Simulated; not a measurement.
Run report: MnAuO$_{2}$, geometry relaxation (part 1 of 2)

MnAuO$_{2}$ (C2/m, 4 atoms in the cell), computed with DFT LDA+U, scalar-relativistic, plane waves, PAW, Ueff = 2.9 eV on Mn d, spin-polarised.

The structure derives from a Materials Project entry. Figures and captions count atoms from 1; the log counts them from 0 in places.

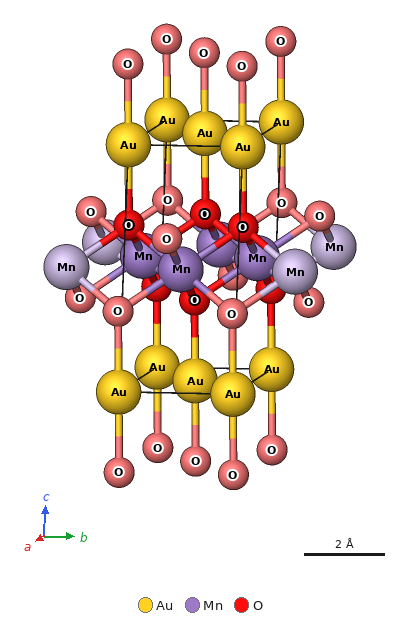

**Figure 1.** The structure as given in the input (ball-and-stick view of the cell 2 times as large as that of the calculation, set on its symmetry axes, seen slightly off an axis; neighbours outside the cell are drawn fainter). An atom can appear more than once, as a periodic image. Near neighbours in the periodic cell (some may lie outside the picture): Au has 2 O at 2.06 Å; Mn has 6 O at 1.95 to 2.25 Å; O has 1 Au at 2.06 Å and 3 Mn at 1.95 to 2.25 Å.

Input:
```yaml
crystal:
  lattice:
    - [2.802914253, -1.4655936557, 0.0]
    - [2.802914253, 1.4655936557, 0.0]
    - [-1.4219677509, 0.0, 6.1273876364]
  atoms:
    - { symbol: Au, position: [0.0, 0.0, 0.0] }
    - { symbol: Mn, position: [0.5, 0.5, 0.5], spin: 3.7 }
    - { symbol: O, position: [0.09918259, 0.09918259, 0.33566623] }
    - { symbol: O, position: [0.90081741, 0.90081741, 0.66433377] }
basis:
  ecutwfc: 420
  ecutrho_ratio: 4
kpoints:
  mp_grid: { grid: [12, 12, 6] }
hamiltonian:
  xc: lda
  hubbard: { sites: [{ species: Mn, l: d, u_eff: 2.9 }] }
scf:
  occupations: { method: gaussian, width: 0.05 }
  lower_state_search: "off"
output:
  forces: true
  stress: true
  eigenvalues: true
  populations: true
magnetization:
  spin_polarized: true
relax:
  f_tol: 0.02
  max_steps: 40
  cell: { stress_tol: 0.2, fix: [volume] }
checkpoint:
  read: start.run
  write: ck
  compress: false
  write_wavefunctions: false
  write_every: 100000
```

Run on 4 threads of Intel Xeon @ 2.50GHz (Skylake/Cascade Lake), 64 GiB of memory available, shared host.

Launch command:
```bash
dft run input.yaml --threads 4 --pin off --max-ram 9216MiB --backend cpu --events-out ev --progress --plain --runs-dir out
```

Output:
```
Warning: checkpoint.read: spin seed differs: saved 458664eb344e…, current 997aae906307…; the loaded state replaces the seed-built initial guess (but the starting_ns of a DFT+U solve that opens without the state's occupation matrices), so the run may converge into the producing seed's basin, or, where the symmetry group that follows from this deck's starting moments and starting_ns does not hold the saved magnetisation, lose that magnetisation at its first build. Where atoms have moved since the state was saved, this difference can also decide whether moments are moved with them. A self-consistent run of this deck without the state starts from its starting moments and, under a DFT+U term, its starting_ns
Au: projections on atomic orbitals take those of the free atom [Kr 4d10 4f14] 5s2 5p6 5d10 6s1, of charge +0.00 (hamiltonian.pseudopotentials.projection_atoms); the dataset's partial waves leave at most 9.9e-5 of an orbital's norm unspanned inside its sphere
Mn: projections on atomic orbitals take those of the free atom [Ne] 3s2 3p6 3d5 4s2, of charge +0.00 (hamiltonian.pseudopotentials.projection_atoms); the dataset's partial waves leave at most 9.0e-7 of an orbital's norm unspanned inside its sphere
O: projections on atomic orbitals take those of the free atom [He] 2s2 2p4, of charge +0.00 (hamiltonian.pseudopotentials.projection_atoms); the dataset's partial waves leave at most 1.9e-8 of an orbital's norm unspanned inside its sphere
Engine: dft, x86_64-unknown-linux-gnu
Pseudopotentials: kind: paw
Pseudopotential: Au, paw, valence charge 19, recommended cutoff 420 eV (normal), Au.paw
Pseudopotential: Mn, paw, valence charge 15, recommended cutoff 420 eV (normal), Mn.paw
Pseudopotential: O, paw, valence charge 6, recommended cutoff 420 eV (normal), O.paw
Functional definition: SPW92
  exchange = slater_x
  correlation = pw_c
Crystal: 4 atoms, lattice volume = 50.342 Å³
Basis set: ecut = 420 eV, 989 PW (Γ)
Bands: 30, of which v1, the nominal top of the filled ones, is band 23 counted from 1 (22 counted from 0)
Symmetry: 4 space group operations
Space group: C2/m (ITA 12), of the structure as read, at distance tolerance 3.7e-5 Å
Magnetic group: BNS 12.58 (UNI 65), of the structure as read, at distance tolerance 3.7e-5 Å
k-points: 242 of 864
Non-local potential: Au, projectors of the file, l = 0: 3, l = 1: 2, l = 2: 2, l = 3: 1
Non-local potential: Mn, projectors of the file, l = 0: 3, l = 1: 2, l = 2: 3, l = 3: 1
Non-local potential: O, projectors of the file, l = 0: 2, l = 1: 2, l = 2: 1
PAW form: soft (Blöchl's): semilocal exchange-correlation on the pseudo side does not see the compensation charge
PAW frozen core: Au, regenerated for the run's functional, and the local potential with it (the file was generated under x = pbe(κ = 0.804, μ = 0.2195149727645171), c = pbe(β = 0.06672455060314922))
PAW frozen core: Mn, regenerated for the run's functional, and the local potential with it (the file was generated under x = pbe(κ = 0.804, μ = 0.2195149727645171), c = pbe(β = 0.06672455060314922))
PAW frozen core: O, regenerated for the run's functional, and the local potential with it (the file was generated under x = pbe(κ = 0.804, μ = 0.2195149727645171), c = pbe(β = 0.06672455060314922))
PAW one-centre angular grid: Au, 590 points (default); XC on 64 Gauss nodes
PAW one-centre angular grid: Mn, 590 points (default); XC on 64 Gauss nodes
PAW one-centre angular grid: O, 110 points (default); XC on 64 Gauss nodes
Initial density: read from a saved state, or passed on in memory by an earlier SCF of this step, an earlier step, the calling program or the single point that the run made first
Stability of the state it starts from, as read at its close in the collinear treatment: not read negative (Ritz values of 1 − χ₀K, real part plus size of imaginary part, from 1.1 to 1.6, by its mixing steps under the symmetry group of the SCF that read it); its run was given moments
Starting moments: Σ|m| = 3.7 μB on 1 of 4 sites; this step starts from the density that it was given
Initial wavefunctions: pseudopotential atomic-orbital guess
Functional: x = slater, c = lda
iter 1 solved again at ethr=7.16e-8 eV; its pass at ethr=3.10e-3 eV (dr2=3.29e-5 eV) is discarded
SCF iter   1: F=—  HF=-17814.208541 eV  |F-HF|=—  |Δ(HF+E_count)|=         —  Δρ=2.30e-6 (↑2.30e-6 ↓2.24e-6)  dr2=1.21e-8  dr2_m=3.81e-11  M=4.000 μB ∫|m|=4.156 μB  β_m=0.30  ethr=7.16e-8  ⟨swp⟩=3.0  Hψ=92814  notcnv=0
preconditioner: auto → Kerker (q_TF=auto, 2.688 Å⁻¹)  [metal: Δε(μ)=0.032 eV  Ē_g=11.150 eV  σ=0.050 eV  W_gap=0.35  n_scr=16 (ndim 8)  ℏωp=28.7 eV  f_vac=0.012  D(μ)=0.17/eV (n_scr^D=0)]
spin=Collinear: Kerker preconditioning applied to the charge; magnetization (m = ρ↑ − ρ↓) channel mixes plain (no charge-response kernel on spin).
SCF iter   2: F=-17814.208541 eV  HF=-17814.208541 eV  |F-HF|=3.24e-10  |Δ(HF+E_count)|=   2.06e-9  Δρ=2.00e-6 (↑2.00e-6 ↓1.96e-6)  dr2=7.30e-9  dr2_m=4.67e-11  M=4.000 μB ∫|m|=4.156 μB  ethr=2.64e-11  ⟨swp⟩=5.8  Hψ=50166  notcnv=0
SCF 1 converged in 2 iterations: F = -17814.208541 eV  dr2 = 7.30e-9
  greatest PAW one-centre occupation: 1.003 electrons in one spin orbital (limit 2), on the Mn atom at site 1 (counted from 0), in its partial waves of l = 1
relax step   1: F+E_penalty+E_count = -17814.20854054 eV  Δ(F+E_penalty+E_count) = +0.000e0 eV  max|allowed force component| = 1.940e-1 eV/Å  Δτ_max = 0.0000 Å  P = -7.013 GPa  Ω = 50.342 Å³  fix = [volume]  reactions: volume -7.013 GPa  (2 SCF iters, dr2 threshold 1.00e-7 eV, accepted)
Basis set: ecut = 420 eV, 993 PW (Γ)
Initial density: handed on by an earlier stage of this run
Initial wavefunctions: those handed on with the density
iter 1 solved again at ethr=1.33e-6 eV; its pass at ethr=3.10e-3 eV (dr2=6.14e-4 eV) is discarded
SCF iter   1: F=—  HF=-17814.216869 eV  |F-HF|=—  |Δ(HF+E_count)|=         —  Δρ=1.05e-3 (↑1.05e-3 ↓8.11e-4)  dr2=6.10e-4  dr2_m=8.16e-5  M=4.000 μB ∫|m|=4.161 μB  β_m=0.30  ethr=1.33e-6  ⟨swp⟩=2.5  Hψ=77767  notcnv=0
preconditioner: auto → Kerker (q_TF=auto, 2.688 Å⁻¹)  [metal: Δε(μ)=0.028 eV  Ē_g=11.171 eV  σ=0.050 eV  W_gap=0.31  n_scr=16 (ndim 8)  ℏωp=28.7 eV  f_vac=0.013  D(μ)=0.18/eV (n_scr^D=0)]
spin=Collinear: Kerker preconditioning applied to the charge; magnetization (m = ρ↑ − ρ↓) channel mixes plain (no charge-response kernel on spin).
SCF iter   2: F=—  HF=-17814.216812 eV  |F-HF|=—  |Δ(HF+E_count)|=   5.64e-5  Δρ=7.34e-4 (↑7.34e-4 ↓5.36e-4)  dr2=2.86e-4  dr2_m=4.25e-5  M=4.000 μB ∫|m|=4.161 μB  β_m=0.59  ethr=1.33e-6  ⟨swp⟩=1.0  Hψ=14520  notcnv=0
SCF iter   3: F=—  HF=-17814.216777 eV  |F-HF|=—  |Δ(HF+E_count)|=   3.53e-5  Δρ=1.66e-4 (↑1.66e-4 ↓1.52e-4)  dr2=4.57e-5  dr2_m=1.66e-6  M=4.000 μB ∫|m|=4.161 μB  β_m=0.60  ethr=6.22e-7  ⟨swp⟩=2.8  Hψ=25403  notcnv=0
SCF iter   4: F=—  HF=-17814.216772 eV  |F-HF|=—  |Δ(HF+E_count)|=   5.00e-6  Δρ=8.33e-5 (↑8.33e-5 ↓5.11e-5)  dr2=1.07e-5  dr2_m=5.68e-7  M=4.000 μB ∫|m|=4.162 μB  β_m=0.62  ethr=9.93e-8  ⟨swp⟩=2.2  Hψ=22191  notcnv=0
SCF iter   5: F=—  HF=-17814.216770 eV  |F-HF|=—  |Δ(HF+E_count)|=   1.83e-6  Δρ=3.26e-5 (↑3.04e-5 ↓3.26e-5)  dr2=4.21e-6  dr2_m=4.69e-8  M=4.000 μB ∫|m|=4.162 μB  β_m=0.77  ethr=2.32e-8  ⟨swp⟩=1.7  Hψ=18045  notcnv=0
SCF iter   6: F=-17814.216769 eV  HF=-17814.216769 eV  |F-HF|=2.57e-7  |Δ(HF+E_count)|=   8.20e-7  Δρ=1.10e-5 (↑1.10e-5 ↓1.06e-5)  dr2=3.89e-7  dr2_m=4.27e-9  M=4.000 μB ∫|m|=4.162 μB  ethr=8.70e-10  ⟨swp⟩=3.0  Hψ=52786  notcnv=0
SCF 2 converged in 6 iterations: F = -17814.216769 eV  dr2 = 3.89e-7
relax step   2: F+E_penalty+E_count = -17814.21676913 eV  Δ(F+E_penalty+E_count) = -8.229e-3 eV  max|allowed force component| = 1.207e-1 eV/Å  Δτ_max = 0.0035 Å  P = -6.243 GPa  Ω = 50.342 Å³  energy of the carried Pulay correction = -1.071e-16 eV  fix = [volume]  reactions: volume -6.243 GPa  (6 SCF iters, dr2 threshold 4.00e-7 eV, accepted)
Basis set: ecut = 420 eV, 1001 PW (Γ)
iter 1 solved again at ethr=1.68e-6 eV; its pass at ethr=3.10e-3 eV (dr2=7.73e-4 eV) is discarded
SCF iter   1: F=—  HF=-17814.219368 eV  |F-HF|=—  |Δ(HF+E_count)|=         —  Δρ=1.07e-3 (↑1.07e-3 ↓7.26e-4)  dr2=7.61e-4  dr2_m=7.05e-5  M=4.000 μB ∫|m|=4.169 μB  β_m=0.30  ethr=1.68e-6  ⟨swp⟩=2.0  Hψ=71682  notcnv=0
preconditioner: auto → Kerker (q_TF=auto, 2.688 Å⁻¹)  [metal: Δε(μ)=0.025 eV  Ē_g=11.189 eV  σ=0.050 eV  W_gap=0.28  n_scr=16 (ndim 8)  ℏωp=28.7 eV  f_vac=0.013  D(μ)=0.22/eV (n_scr^D=0)]
spin=Collinear: Kerker preconditioning applied to the charge; magnetization (m = ρ↑ − ρ↓) channel mixes plain (no charge-response kernel on spin).
SCF iter   2: F=—  HF=-17814.219265 eV  |F-HF|=—  |Δ(HF+E_count)|=   1.02e-4  Δρ=6.60e-4 (↑6.60e-4 ↓4.58e-4)  dr2=2.56e-4  dr2_m=3.05e-5  M=4.000 μB ∫|m|=4.169 μB  β_m=0.50  ethr=1.65e-6  ⟨swp⟩=1.0  Hψ=14520  notcnv=0
SCF iter   3: F=—  HF=-17814.219210 eV  |F-HF|=—  |Δ(HF+E_count)|=   5.52e-5  Δρ=1.57e-4 (↑1.57e-4 ↓1.35e-4)  dr2=2.00e-5  dr2_m=1.86e-6  M=4.000 μB ∫|m|=4.169 μB  β_m=0.67  ethr=5.56e-7  ⟨swp⟩=2.5  Hψ=22068  notcnv=0
SCF iter   4: F=—  HF=-17814.219207 eV  |F-HF|=—  |Δ(HF+E_count)|=   2.85e-6  Δρ=3.36e-5 (↑3.36e-5 ↓2.80e-5)  dr2=1.82e-6  dr2_m=6.38e-8  M=4.000 μB ∫|m|=4.169 μB  β_m=0.76  ethr=4.34e-8  ⟨swp⟩=2.3  Hψ=23893  notcnv=0
SCF iter   5: F=—  HF=-17814.219207 eV  |F-HF|=—  |Δ(HF+E_count)|=   1.72e-7  Δρ=3.32e-5 (↑3.32e-5 ↓2.25e-5)  dr2=1.42e-6  dr2_m=3.50e-8  M=4.000 μB ∫|m|=4.169 μB  β_m=0.69  ethr=8.70e-10  ⟨swp⟩=5.3  Hψ=60998  notcnv=0
SCF iter   6: F=-17814.219207 eV  HF=-17814.219207 eV  |F-HF|=7.52e-8  |Δ(HF+E_count)|=   2.27e-7  Δρ=1.06e-5 (↑1.06e-5 ↓6.96e-6)  dr2=1.26e-7  dr2_m=3.83e-9  M=4.000 μB ∫|m|=4.169 μB  ethr=8.70e-10  ⟨swp⟩=3.4  Hψ=58522  notcnv=0
SCF 3 converged in 6 iterations: F = -17814.219207 eV  dr2 = 1.26e-7
relax step   3: F+E_penalty+E_count = -17814.21920695 eV  Δ(F+E_penalty+E_count) = -2.438e-3 eV  max|allowed force component| = 2.917e-2 eV/Å  Δτ_max = 0.0077 Å  P = -5.604 GPa  Ω = 50.342 Å³  fix = [volume]  reactions: volume -5.604 GPa  (6 SCF iters, dr2 threshold 4.00e-7 eV, accepted)
iter 1 solved again at ethr=6.87e-8 eV; its pass at ethr=3.10e-3 eV (dr2=3.16e-5 eV) is discarded
SCF iter   1: F=—  HF=-17814.219390 eV  |F-HF|=—  |Δ(HF+E_count)|=         —  Δρ=2.95e-4 (↑2.95e-4 ↓1.63e-4)  dr2=2.86e-5  dr2_m=1.07e-5  M=4.000 μB ∫|m|=4.168 μB  β_m=0.30  ethr=6.87e-8  ⟨swp⟩=2.0  Hψ=63857  notcnv=0
preconditioner: auto → Kerker (q_TF=auto, 2.688 Å⁻¹)  [metal: Δε(μ)=0.025 eV  Ē_g=11.193 eV  σ=0.050 eV  W_gap=0.27  n_scr=16 (ndim 8)  ℏωp=28.7 eV  f_vac=0.013  D(μ)=0.19/eV (n_scr^D=0)]
spin=Collinear: Kerker preconditioning applied to the charge; magnetization (m = ρ↑ − ρ↓) channel mixes plain (no charge-response kernel on spin).
SCF iter   2: F=—  HF=-17814.219390 eV  |F-HF|=—  |Δ(HF+E_count)|=   1.20e-7  Δρ=1.93e-4 (↑1.93e-4 ↓1.32e-4)  dr2=1.05e-5  dr2_m=6.11e-6  M=4.000 μB ∫|m|=4.167 μB  β_m=0.58  ethr=6.23e-8  ⟨swp⟩=1.0  Hψ=14520  notcnv=0
SCF iter   3: F=—  HF=-17814.219394 eV  |F-HF|=—  |Δ(HF+E_count)|=   3.28e-6  Δρ=1.12e-4 (↑1.12e-4 ↓3.42e-5)  dr2=5.19e-6  dr2_m=1.57e-6  M=4.000 μB ∫|m|=4.167 μB  β_m=0.59  ethr=2.29e-8  ⟨swp⟩=1.9  Hψ=20787  notcnv=0
SCF iter   4: F=—  HF=-17814.219393 eV  |F-HF|=—  |Δ(HF+E_count)|=   1.63e-7  Δρ=2.07e-5 (↑2.07e-5 ↓1.82e-5)  dr2=1.93e-7  dr2_m=9.86e-8  M=4.000 μB ∫|m|=4.166 μB  β_m=0.68  ethr=1.13e-8  ⟨swp⟩=2.2  Hψ=21797  notcnv=0
SCF iter   5: F=-17814.219393 eV  HF=-17814.219394 eV  |F-HF|=3.49e-8  |Δ(HF+E_count)|=   3.57e-8  Δρ=8.79e-6 (↑8.79e-6 ↓8.01e-6)  dr2=5.97e-8  dr2_m=2.09e-8  M=4.000 μB ∫|m|=4.166 μB  ethr=3.89e-10  ⟨swp⟩=5.0  Hψ=56489  notcnv=0
SCF 4 converged in 5 iterations: F = -17814.219393 eV  dr2 = 5.97e-8
relax step   4: F+E_penalty+E_count = -17814.21939350 eV  Δ(F+E_penalty+E_count) = -1.865e-4 eV  max|allowed force component| = 1.440e-2 eV/Å  Δτ_max = 0.0026 Å  P = -5.549 GPa  Ω = 50.342 Å³  energy of the carried Pulay correction = -3.570e-17 eV  fix = [volume]  reactions: volume -5.549 GPa  (5 SCF iters, dr2 threshold 1.79e-7 eV, accepted)
Initial wavefunctions: pseudopotential atomic-orbital guess (no wavefunctions were taken with the density)
iter 1 solved again at ethr=8.28e-8 eV; its pass at ethr=3.10e-3 eV (dr2=3.81e-5 eV) is discarded
```

Run time: the LDA+U fixed-volume relaxation behind this (4 atoms in its input) needed 76 s (wall time) on 4 threads of Intel Xeon Platinum 8259CL (Skylake/Cascade Lake). The machine was shared, and the program was a development build.
